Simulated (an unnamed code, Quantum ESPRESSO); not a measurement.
# NaHO (R3m): zone-centre phonons, part 3 of 3

Which modes does NaHO (R3m) have at the zone centre?

Quantum ESPRESSO 7.5; DFT LDA, scalar-relativistic, plane waves, GBRV ultrasoft pseudopotentials.

So far. Step 5 (Linear response at Γ): The acoustic modes at Γ come out as far as 14.3 cm⁻¹ from zero, where they should vanish, a sizeable error of basis and grid; the Born charges miss their sum rule by 0.0043 e, which is good. Step 6 (Zone-centre analysis): The rule also moves an optical mode by 0.5 cm⁻¹. The relaxed cell has a = 3.661, c = 7.155 Å (conventional setting).

**8. Sum rules set otherwise (asr no)**

Without the rule the raw error of the acoustic modes shows.

The input, dynmat.in:

```
&input
   fildyn = 'g.dyn'
   asr = 'no'
   fileig = 'dynmat.eig'
   lperm = .true.
/
```

The run is started by

```console
dynmat.x -in dynmat.in > dynmat.out
```

What it wrote:

```text
[banner, memory and clock lines left out]
Program DYNMAT v.7.5

     Reading Dynamical Matrix from file g.dyn
     ...Force constants read
     ...epsilon and Z* read
     A direction for q was not specified:TO-LO splitting will be absent

     Polarizability (A^3 units)
     multiply by 0.657226 for Clausius-Mossotti correction
         3.526416   -0.000000   -0.000000
        -0.000000    3.526416   -0.000000
        -0.000000   -0.000000    3.285676

     IR activities are in (D/A)^2/amu units

# mode   [cm-1]    [THz]      IR
    1    -14.27   -0.4277    0.0000
    2    -14.27   -0.4277    0.0000
    3     -6.41   -0.1920    0.0000
    4    170.31    5.1057    2.3637
    5    241.72    7.2466    4.4661
    6    241.72    7.2466    4.4661
    7    757.58   22.7116    2.9130
    8    757.58   22.7116    2.9130
    9   3705.68  111.0935    1.8834

Electronic dielectric permittivity tensor (relative, adimensional)
         2.601073   -0.000000   -0.000000
        -0.000000    2.601073   -0.000000
        -0.000000   -0.000000    2.491772

 ... with zone-center polar mode contributions
         8.882223   -0.000000    0.000000
        -0.000000    8.882223   -0.000000
         0.000000   -0.000000    8.782001

[end of the log left out, with the tail of the file of modes that dynmat.x writes under the same name]
```

This step gave:

| Property | Result |
| --- | --- |
| lowest optical zone-centre mode | 170.3 cm⁻¹ |
| mean static dielectric constant | 8.849 |

Zone-centre frequencies as printed; negative means imaginary. Modes:

```
mode  frequency (cm⁻¹)
   1            -14.27
   2            -14.27
   3             -6.41
   4             170.3
   5             241.7
   6             241.7
   7             757.6
   8             757.6
   9              3706
```

Against the first rule no mode moves by more than 14.3 cm⁻¹.

**9. Modes along a direction of q (1 0 0)**

A longitudinal polar mode sets up a macroscopic field that stiffens it; the term hangs on the direction from which q goes to zero.

The input, dynmat.in:

```
&input
   fildyn = 'g.dyn'
   asr = 'simple'
   fileig = 'dynmat.eig'
   q(1) = 1.0
   q(2) = 0.0
   q(3) = 0.0
/
```

The run is started by

```console
dynmat.x -in dynmat.in > dynmat.out
```

What it wrote:

```text
[banner, memory and clock lines left out]
Program DYNMAT v.7.5

     Reading Dynamical Matrix from file g.dyn
     ...Force constants read
     ...epsilon and Z* read

     Polarizability (A^3 units)
     multiply by 0.657226 for Clausius-Mossotti correction
         3.526416   -0.000000   -0.000000
        -0.000000    3.526416   -0.000000
        -0.000000   -0.000000    3.285676

     IR activities are in (D/A)^2/amu units

# mode   [cm-1]    [THz]      IR
    1     -0.00   -0.0000    0.0000
    2      0.00    0.0000    0.0000
    3      0.00    0.0000    0.0000
    4    170.51    5.1117    2.3654
    5    242.19    7.2606    4.4644
    6    409.75   12.2841    2.9097
    7    757.94   22.7225    2.8916
    8    826.53   24.7789    4.4463
    9   3705.64  111.0922    1.8773

[end of the log left out, with the tail of the file of modes that dynmat.x writes under the same name]
```

Read from the output:

| Quantity | Value |
| --- | --- |
| highest mode moved by the LO-TO term | 826.5 cm⁻¹ |

Zone-centre frequencies as printed; negative means imaginary. Modes:

```
mode  frequency (cm⁻¹)
   1                 0
   2                 0
   3                 0
   4             170.5
   5             242.2
   6             409.8
   7             757.9
   8             826.5
   9              3706
```

The field moves 2 modes; the highest of them now lies at 826 cm⁻¹, where the highest that moved away lay at 758.

**10. The LO-TO splitting (0 0 1)**

The input, dynmat.in:

```
&input
   fildyn = 'g.dyn'
   asr = 'simple'
   fileig = 'dynmat.eig'
   q(1) = 0.0
   q(2) = 0.0
   q(3) = 1.0
/
```

The run is started by

```console
dynmat.x -in dynmat.in > dynmat.out
```

What it wrote:

```text
[banner, memory and clock lines left out]
Program DYNMAT v.7.5

     Reading Dynamical Matrix from file g.dyn
     ...Force constants read
     ...epsilon and Z* read

     Polarizability (A^3 units)
     multiply by 0.657226 for Clausius-Mossotti correction
         3.526416   -0.000000   -0.000000
        -0.000000    3.526416   -0.000000
        -0.000000   -0.000000    3.285676

     IR activities are in (D/A)^2/amu units

# mode   [cm-1]    [THz]      IR
    1     -0.00   -0.0000    0.0000
    2     -0.00   -0.0000    0.0000
    3      0.00    0.0000    0.0000
    4    242.19    7.2606    4.4644
    5    242.19    7.2606    4.4644
    6    319.24    9.5705    2.3453
    7    757.94   22.7225    2.8916
    8    757.94   22.7225    2.8916
    9   3713.50  111.3280    1.8974

[end of the log left out, with the tail of the file of modes that dynmat.x writes under the same name]
```

Read from the output:

```
highest mode moved by the LO-TO term : 3714 cm⁻¹
```

Zone-centre frequencies as printed; negative means imaginary. Modes:

```
mode  frequency (cm⁻¹)
   1                 0
   2                 0
   3                 0
   4             242.2
   5             242.2
   6             319.2
   7             757.9
   8             757.9
   9              3714
```

The field moves 2 modes; the highest of them now lies at 3714 cm⁻¹, where the highest that moved away lay at 3706.

**11. Modes along a direction of q (1 1 1)**

The input, dynmat.in:

```
&input
   fildyn = 'g.dyn'
   asr = 'simple'
   fileig = 'dynmat.eig'
   q(1) = 1.0
   q(2) = 1.0
   q(3) = 1.0
/
```

The run is started by

```console
dynmat.x -in dynmat.in > dynmat.out
```

What it wrote:

```text
[banners, grids, parts of the stress and lines that vanish by symmetry left out]
[banner, memory and clock lines left out]
Program DYNMAT v.7.5

     Reading Dynamical Matrix from file g.dyn
     ...Force constants read
     ...epsilon and Z* read

     Polarizability (A^3 units)
     multiply by 0.657226 for Clausius-Mossotti correction
         3.526416   -0.000000   -0.000000
        -0.000000    3.526416   -0.000000
        -0.000000   -0.000000    3.285676

     IR activities are in (D/A)^2/amu units

# mode   [cm-1]    [THz]      IR
    1     -0.00   -0.0000    0.0000
    2     -0.00   -0.0000    0.0000
[...]
8    803.69   24.0940    3.9790
    9   3708.20  111.1692    1.8840

[end of the log left out, with the tail of the file of modes that dynmat.x writes under the same name]
```

This step gave:

| Quantity | Value |
| --- | --- |
| highest mode moved by the LO-TO term | 3708 cm⁻¹ |

Zone-centre frequencies as printed; negative means imaginary. Modes:

```
mode  frequency (cm⁻¹)
   1                 0
   2                 0
   3                 0
   4             184.6
   5             242.2
   6             391.2
   7             757.9
   8             803.7
   9              3708
```

The field moves 4 modes; the highest of them now lies at 3708 cm⁻¹, where the highest that moved away lay at 3706.

**12. The same in the unnamed code**

The same cell goes through another code, with its own cutoff. The potentials differ. Its k mesh is centred on Γ.

This step: DFT LDA, scalar-relativistic, plane waves, PseudoDojo norm-conserving pseudopotentials (unnamed code).

The input, input.yaml:

```yaml
crystal:
  lattice:
    - [1.8303219282, 1.0567368561, 2.3849898478]
    - [-1.8303219282, 1.0567368561, 2.3849898478]
    - [0.0, -2.1134737178, 2.3849898454]
  atoms:
    - { symbol: Na, position: [0.0106437383, 0.0106437383, 0.0106437383] }
    - { symbol: H, position: [0.6201341858, 0.6201341858, 0.6201341858] }
    - { symbol: O, position: [0.4824270759, 0.4824270759, 0.4824270759] }
kpoints:
  mp_grid: { grid: [6, 6, 6] }
hamiltonian:
  xc: lda
  pseudopotentials: { kind: nc, accuracy: standard }
scf:
  occupations: { method: fixed }
output:
  eigenvalues: true
phonons:
  method: dfpt
  dielectric: true
  rigid_motions: translations
```

The run is started by

```console
dft run input.yaml --threads 4 --pin off --max-ram 8192MiB --backend cpu --events-out ev --progress --plain --runs-dir out
```

What it wrote:

```text
Engine: dft, aarch64-unknown-linux-gnu
Pseudopotentials: kind: nc
Pseudopotential: Na, nc, valence charge 9, recommended cutoff 1197.300995 eV (normal), Na.nc.paw (PseudoDojo's, or run here from an input of PseudoDojo's; its table is named by hamiltonian.pseudopotentials.accuracy)
Pseudopotential: H, nc, valence charge 1, recommended cutoff 1006.821291 eV (normal), H.nc.paw (PseudoDojo's, or run here from an input of PseudoDojo's; its table is named by hamiltonian.pseudopotentials.accuracy)
Pseudopotential: O, nc, valence charge 6, recommended cutoff 1142.878222 eV (normal), O.nc.paw (PseudoDojo's, or run here from an input of PseudoDojo's; its table is named by hamiltonian.pseudopotentials.accuracy)
Functional definition: SPW92
  exchange = slater_x
  correlation = pw_c
Crystal: 3 atoms, lattice volume = 27.678 Å³
Basis set: ecut = 1197.300995 eV, 2599 PW (Γ), exchange–correlation on 72×72×72 points (8 copies of the dense FFT grid, shifted against one another)
Bands: 12, of which v1, the nominal top of the filled ones, is band 8 counted from 1 (7 counted from 0)
Symmetry: 6 space group operations
k-points: 68 of 216 (irreducible under 2 space group operations, time reversal used)
Non-local potential: Na, projectors of the file, l = 0: 2, l = 1: 2
Non-local potential: H, projectors of the file, l = 0: 2, l = 1: 1
Non-local potential: O, projectors of the file, l = 0: 2, l = 1: 2, l = 2: 1
Initial density: superposition of atomic densities (chi_scale 0.1, normalization cell, long waves kept (reshape's long-wave potential 0.00 eV rms))
Initial wavefunctions: pseudopotential atomic-orbital guess
Functional: x = slater, c = lda
SCF iter   1: F=—  HF=-1708.657379 eV  |F-HF|=—  |Δ(HF+E_count)|=         —  Δρ=1.14e-1  dr2=1.77e0  ethr=3.10e-3  ⟨swp⟩=5.0  Hψ=4158  notcnv=0  defer=133
preconditioner: auto → none  [insulator: Δε(μ)=3.217 eV  Ē_g=24.775 eV  n_scr=6 (ndim 8)  ℏωp=26.4 eV  f_vac=0.000  ε∞_Penn≈2.1]
SCF iter   2: F=—  HF=-1707.858949 eV  |F-HF|=—  |Δ(HF+E_count)|=   7.98e-1  Δρ=3.35e-2  dr2=1.78e-1  ethr=3.10e-3  ⟨swp⟩=3.0  Hψ=2171  notcnv=0  defer=135
SCF iter   3: F=—  HF=-1707.816996 eV  |F-HF|=—  |Δ(HF+E_count)|=   4.20e-2  Δρ=1.97e-2  dr2=5.47e-2  ethr=1.11e-3  ⟨swp⟩=3.1  Hψ=1343  notcnv=0  defer=135
SCF iter   4: F=—  HF=-1707.803315 eV  |F-HF|=—  |Δ(HF+E_count)|=   1.37e-2  Δρ=7.11e-3  dr2=5.77e-3  ethr=3.42e-4  ⟨swp⟩=2.9  Hψ=1282  notcnv=0  defer=135
SCF iter   5: F=—  HF=-1707.802120 eV  |F-HF|=—  |Δ(HF+E_count)|=   1.19e-3  Δρ=1.32e-3  dr2=2.04e-4  ethr=3.61e-5  ⟨swp⟩=2.2  Hψ=1025  notcnv=0  defer=135
SCF iter   6: F=—  HF=-1707.802100 eV  |F-HF|=—  |Δ(HF+E_count)|=   2.00e-5  Δρ=8.97e-5  dr2=1.07e-6  ethr=1.27e-6  ⟨swp⟩=2.8  Hψ=1354  notcnv=0  defer=64
SCF iter   7: F=—  HF=-1707.802098 eV  |F-HF|=—  |Δ(HF+E_count)|=   2.04e-6  Δρ=1.44e-5  dr2=2.56e-8  ethr=6.67e-9  ⟨swp⟩=2.0  Hψ=1284  notcnv=0  defer=1
SCF iter   8: F=—  HF=-1707.802098 eV  |F-HF|=—  |Δ(HF+E_count)|=  1.49e-10  Δρ=1.77e-6  dr2=2.22e-10  ethr=1.60e-10  ⟨swp⟩=2.0  Hψ=1293  notcnv=0  defer=1
SCF iter   9: F=-1707.802098 eV  HF=-1707.802098 eV  |F-HF|=4.55e-13  |Δ(HF+E_count)|=  3.09e-11  Δρ=1.82e-7  dr2=1.90e-12  ethr=1.00e-12  ⟨swp⟩=8.2  Hψ=4708  notcnv=0
SCF 1 converged in 9 iterations: F = -1707.802098 eV  dr2 = 1.90e-12
NSCF: frozen V_eff on 5 k-points
DFPT response loops at Γ: preconditioner auto → none (the input reference at scf.mixing.eps_inf says where Resta's filter doesn't serve); β = 0.50; Broyden in place of MSR1
── the response to a field inside a basis, on 6×6×6 k-points: an SCF that follows is theirs, and a resumed run solves both again ──
Bands: 9, of which v1, the nominal top of the filled ones, is band 8 counted from 1 (7 counted from 0)
k-points: 28 of 216 (time reversal used)
Initial density: handed on by an earlier stage of this run
Initial wavefunctions: pseudopotential atomic-orbital guess (no wavefunctions were taken with the density)
Eigensolver: Dense (28 Hₖ)
SCF iter   1: F=—  HF=-1707.800380 eV  |F-HF|=—  |Δ(HF+E_count)|=         —  Δρ=1.09e-4  dr2=3.50e-7  ethr=1.00e-1
preconditioner: auto → none  [insulator: Δε(μ)=3.980 eV  Ē_g=19.294 eV  n_scr=6 (ndim 8)  ℏωp=26.4 eV  f_vac=0.014  ε∞_Penn≈2.9]
SCF iter   2: F=-1707.800381 eV  HF=-1707.800381 eV  |F-HF|=1.57e-7  |Δ(HF+E_count)|=   5.13e-7  Δρ=5.45e-5  dr2=9.35e-8  ethr=2.19e-9
SCF 1 converged in 2 iterations: F = -1707.800381 eV  dr2 = 9.35e-8
DFPT response loops at Γ: mixed as the last ones told, above
SCF converged after 9 iterations
Free energy (F): -1707.802098 eV
Harris-Foulkes:  -1707.802098 eV  (|F-HF|=4.55e-13)
Internal energy: -1707.802098 eV  (E = F + TS)
E sigma→0 (E₀):  -1707.802098 eV
Fermi energy:    2.396072 eV
--- Per-component energies (eV) ---
  E_band       = -228.363252
  E_kinetic    = 1073.626520
  E_local      = -1541.685191  (includes V_loc(G=0)·N_el)
  E_nonlocal   = -480.193924
  E_hartree    = 549.653523
  E_xc         = -304.556651
  E_vxc        = -379.417682  (∫ρ·V_xc dr)
  E_ewald      = -1004.646374
  E_smearing   = -0.000000  (= −TS)
  E_closure    = -0.000000  (closes the sum)
  Σ components = -1707.802098   (vs F -1707.802098, Δ=0.00e0)
--- Band table (eV; the first three rows and the last of 68) ---
  k-point 0: bands = [... 4 lower, -14.6596, -0.7411, 2.3961, 2.3961, 5.9457, 15.6892, 15.6892, 16.3212]
  k-point 1: bands = [... 4 lower, -14.5215, -0.9817, 1.7869, 2.3624, 6.8774, 14.1396, 16.0571, 17.3291]
  k-point 2: bands = [... 4 lower, -14.2455, -1.5616, 1.1409, 2.2962, 8.3297, 12.7600, 16.7160, 17.9988]
  k-point 67: bands = [... 4 lower, -13.8355, -3.0403, 1.6796, 1.6796, 9.5752, 13.2247, 16.1296, 16.1296]
--- Phonons (Γ-DFPT): 6 representative perturbations + reference, on 68 of 216 k-points (Σ response iterations 20) ---
  k mesh reduced under 2 symmetry operations, with k and −k counted as one. Each operation leaves every solved perturbation unchanged. A smaller set is not considered because the run solves the response to a homogeneous field
  ASR residual: 2.060e-4 → 0.000e0 eV/Å²; symmetrization residual: 3.468e-6 eV/Å²
  ASR residual per site (eV/Å²): 4.40e-5 8.06e-5 2.06e-4
  Γ frequencies (cm⁻¹): 0.00 0.00 0.00 165.20 255.17 255.17 858.90 858.90 3454.81
  ε∞ (high-frequency dielectric tensor):
        2.606402     0.000000     0.000000
        0.000000     2.606402     0.000000
        0.000000     0.000000     2.482183
  ε⁰ (static dielectric tensor: ions relaxed, cell fixed):
        7.646972    -0.000000     0.000000
       -0.000000     7.646972    -0.000000
        0.000000    -0.000000     9.120202
  ε⁰ − ε∞ (ionic part):
        5.040570    -0.000000     0.000000
       -0.000000     5.040570    -0.000000
        0.000000    -0.000000     6.638020
  softest optical mode at Γ: 165.20 cm⁻¹; the repairs (sum rule, projections) moved no ω² at Γ by more than (5.49 cm⁻¹)²
  Born effective charges Z* (e; rows j = field, columns β = displacement):
    site 0:
         0.99827   -0.00000    0.00000
         0.00000    0.99827    0.00000
         0.00000    0.00000    0.99797
    site 1:
         0.40102   -0.00000    0.00000
         0.00000    0.40102    0.00000
         0.00000    0.00000    0.21425
    site 2:
        -1.39929    0.00000    0.00000
        -0.00000   -1.39929   -0.00000
        -0.00000   -0.00000   -1.21222
  Z* charge neutrality: 2.469e-3 e pre-enforcement
  solved inside a basis spanned on kpoints, on 6×6×6 k-points, its susceptibility summed on 10×10×10: ε∞ is read to err by 5.5e-3, Z* by 1.1e-2 e (field_mesh: kpoints solves on kpoints); Z* is corrected for what the basis lacks
  optical modes at Γ without the LO–TO term, one row a degenerate level:
      ω (cm⁻¹)  modes    IR ((D/Å)²/amu)
        165.20      1             2.3467
        255.17      2             7.8897
        858.90      2             7.1187
       3454.81      1             1.8224
  optical modes at Γ + LO–TO along q̂ = [1.0000, 0.0000, 0.0000]:
      ω (cm⁻¹)  modes    IR ((D/Å)²/amu)
        165.20      1             2.3467
        255.17      1             3.9448
        404.57      1             2.7442
        858.90      1             3.5594
        927.91      1             4.7600
       3454.81      1             1.8224
  optical modes at Γ + LO–TO along q̂ = [0.0000, 1.0000, 0.0000]:
      ω (cm⁻¹)  modes    IR ((D/Å)²/amu)
        165.20      1             2.3467
        255.17      1             3.9448
        404.57      1             2.7442
        858.90      1             3.5594
        927.91      1             4.7600
       3454.81      1             1.8224
  optical modes at Γ + LO–TO along q̂ = [0.0000, 0.0000, 1.0000]:
      ω (cm⁻¹)  modes    IR ((D/Å)²/amu)
        255.17      2             7.8897
        315.91      1             2.3243
        858.90      2             7.1187
       3463.04      1             1.8448
```

The job ended after 20 s (4 threads; peak memory 0.6 GiB; 76 s of CPU time).

Read from the output:

| Item | Value |
| --- | --- |
| gap on the k-mesh | 3.550 eV |
| sum-rule residual before enforcement | 2.06e-4 eV/Å² |
| miss of the charge sum rule | 0.002469 e |
| estimated error of the dielectric tensor | 0.005499 |
| estimated error of the Born charges | 0.01063 e |
| highest optical zone-centre mode (no LO-TO term) | 3455 cm⁻¹ |
| lowest optical zone-centre mode | 165.2 cm⁻¹ |
| largest Born charge in size (third of the trace) | 1.337 e |
| mean static dielectric constant | 8.138 |
| highest mode moved by the LO-TO term | 3463 cm⁻¹ |

Transverse modes. Infrared lines, with heights relative to the strongest:

```
position (cm⁻¹)  label  IR intensity ((D/Å)²/amu), degenerate modes summed, relative
            165     A1                                                            30
            255      E                                                           100
            859      E                                                            90
           3455     A1                                                            23
```

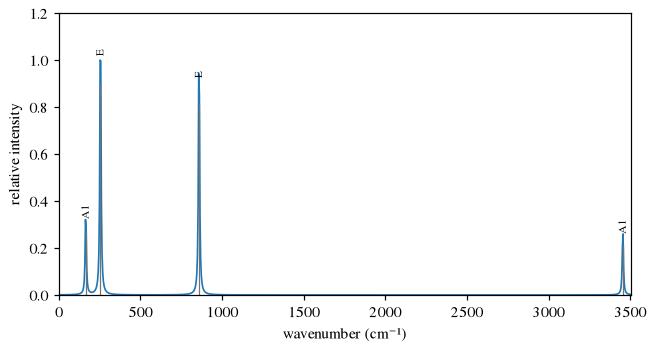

The infrared spectrum, broadened with Lorentzians of width 8 cm⁻¹; bars mark the lines.

**13. Side by side: QE GBRV and the unnamed code, PseudoDojo**

Worked out from the results:

* root-mean-square difference: 118.1 cm⁻¹
* largest difference: 250.8 cm⁻¹

Frequencies side by side, by row:

```
q (reciprocal lattice)  mode  QE GBRV (cm⁻¹)  unnamed, PseudoDojo (cm⁻¹)
                 0 0 0     1               0                          0
                 0 0 0     2               0                          0
                 0 0 0     3               0                          0
                 0 0 0     4           170.5                      165.2
                 0 0 0     5           242.2                      255.2
                 0 0 0     6           242.2                      255.2
                 0 0 0     7           757.9                      858.9
                 0 0 0     8           757.9                      858.9
                 0 0 0     9            3706                       3455
```

The two runs side by side. Further quantities:

```
                                                                               quantity  QE GBRV  unnamed, PseudoDojo
                                                                                mean ε∞    2.565               2.565
largest Born charge in size (e; the first before, the second after the charge sum rule)    1.335               1.337
```

At the zone centre the largest difference (acoustic modes at Γ apart) is 7 % of the highest mode.

**14. Outcome**

* space group after relaxation: R3m
* volume per atom: 9.23 Å³
* gap on the k-mesh: 3.55 eV
* highest optical zone-centre mode (no LO-TO term): 3706 cm⁻¹
* lowest optical zone-centre mode: 170.5 cm⁻¹
* highest mode moved by the LO-TO term: 3714 cm⁻¹
* mean high-frequency dielectric constant: 2.56
* largest Born charge in size (third of the trace): 1.34 e
* mean static dielectric constant: 8.83
* imaginary optical modes at the zone centre (no q mesh in this session): none
* largest difference from the unnamed code, PseudoDojo: 250.8 cm⁻¹

What this shows: At the LDA level the optical modes of NaHO (R3m) at the zone centre (no LO-TO term) run from 171 to 3706 cm⁻¹. Along the directions run, the highest mode that the macroscopic field moves lies at 3714 cm⁻¹. Lattice motion raises the mean dielectric constant from 2.565 to 8.827. Of the 6 optical modes, 6 are both infrared and Raman active. QE GBRV and the unnamed code, PseudoDojo differ by 118.1 cm⁻¹ in the root mean square and by 250.8 cm⁻¹ at most, 6.8 % of the highest mode compared (acoustic modes at Γ left out); the two use different potentials, and the cell was not relaxed for the second set. These are harmonic frequencies at zero temperature: anharmonic shifts and linewidths and thermal expansion are left out. The LDA runs differ in the fit of the correlation energy, Perdew-Zunger in some and Perdew-Wang in others. The structure comes from a database and need not be the phase that is stable at ambient conditions.

[Host names and launcher messages were left out of these logs when they were recorded.]

[Logs are printed without paths, hosts, clocks, repeated set-up lines and the standing remarks that a program may print on its own settings, such as how far it seeks lower states.]

[Hosts, paths, dates, database ids (printed as entryN), source tags and the programs' standing remarks are cut or masked in the printed files.]
